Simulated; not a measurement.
# Counting the atoms in a cell of ScAl

ScAl (space group Pm3̄m, No. 221), with a = 3.345 Å. This is the relaxed structure, by PBEsol.

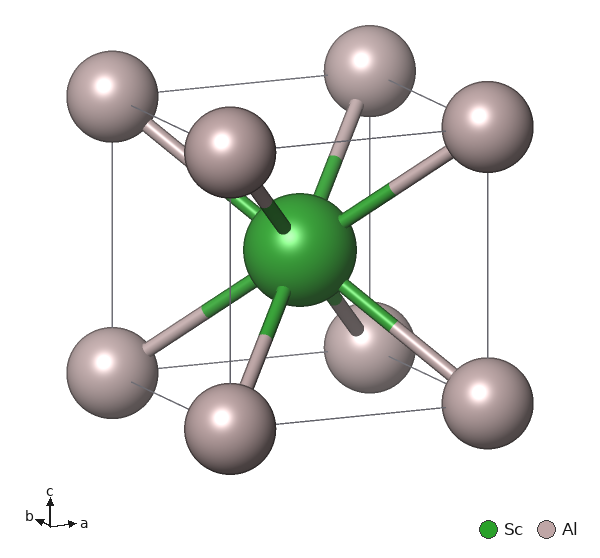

The picture shows more atoms than one cell owns: a corner is shared by eight cells, an edge by four and a face by two. That gives:

| element | place | drawn | share of each | atoms |
| --- | --- | --- | --- | --- |
| Sc | inside | 1 | 1 | 1 |
| Al | at a corner | 8 | 1/8 | 1 |

So the cell holds 1 Sc and 1 Al, which is one formula unit of ScAl.

Its volume is 37.43 Å³ and the atoms in it weigh 71.94 u, so the density is 71.94 × 1.6605 / 37.43 = 3.19 g/cm³.

The structure is taken as given: this run doesn't tell whether it is the form that the compound takes at room conditions.

Run time: 5 s on 1 thread of Arm Neoverse V2, shared host (cell relaxation, PBEsol, ScAl, 2 atoms, k-mesh 11×11×11, cutoff 420 eV).
